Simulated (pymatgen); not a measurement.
# Reading strain from powder lines: K₂MoCl₅O

K₂MoCl₅O, orthorhombic, space group Pnma (No. 62); a = 13.430 Å, b = 9.802 Å and c = 6.895 Å. Kinematic patterns for X-rays of 1.39222 Å, computed for this cell and for copies with all axes scaled by −2.0 % and −1.0 %.

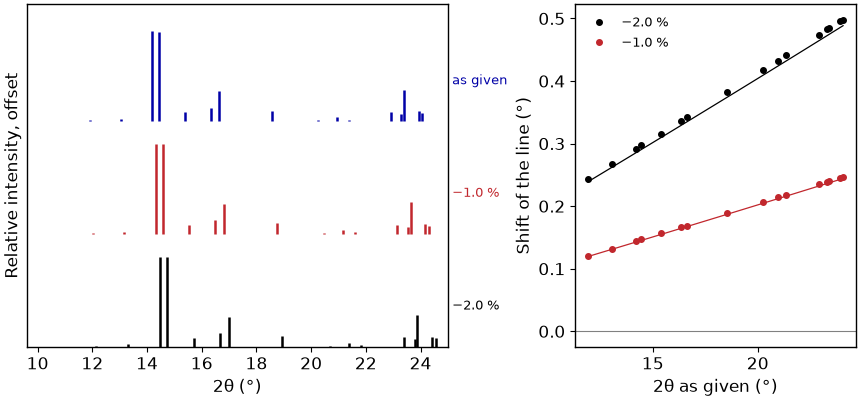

When every axis shrinks by 2.0 %, (200) at 11.90° moves by 0.24° and (102) at 24.07° by 0.50°. Differentiating Bragg's law gives Δ(2θ) = −2 tan θ · Δd/d (the curves on the right), so the same strain shifts lines at high angles most. That's why lattice constants are best taken from them.

Wall times of the underlying runs (pymatgen, X-ray powder pattern, K2MoCl5O): 3 runs, 2.2 s each, on 1 thread of Arm Neoverse N1, shared host.
